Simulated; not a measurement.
# NaCl: the dielectric function

NaCl, cubic, space group Fm3̄m (No. 225), a = 5.620 Å. The run used r²SCAN, for independent particles, on a mesh of 10 × 10 × 10 k-points with the bands interpolated in between, with Gaussian lines of 0.17 eV full width.

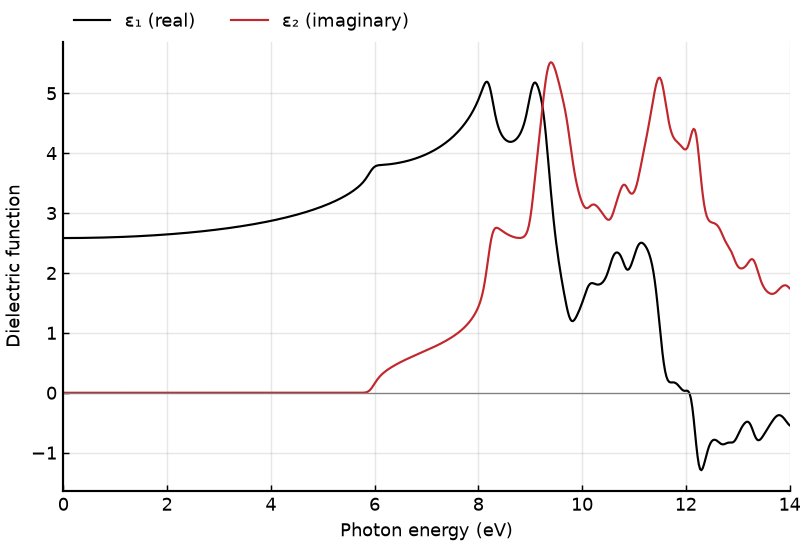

With the ions held still, the dielectric constant at zero frequency is 2.58; its root, 1.61, is the refractive index between the lattice vibrations and the gap. ε₂ is largest at 9.4 eV (5.52) and almost as large at 11.5 eV, with a further clear peak at 12.2 eV. ε₁ turns negative at 12.1 eV. The smallest vertical gap is 5.94 eV.

The attraction between electron and hole is left out; with a gap this wide it binds excitons that shape the first part of a measured spectrum. Local fields are left out too. r²SCAN as a rule gives too small a gap, so direct absorption probably starts at a higher energy in the real crystal.

Unless a measurement is named, the values are calculated.

The run (SCF, optical response and bands, r2SCAN, NaCl, 2 atoms, k-mesh 7×7×7, cutoff 500 eV, dense mesh 10×10×10) took 13 s on 4 threads of Arm Neoverse N1, shared host.
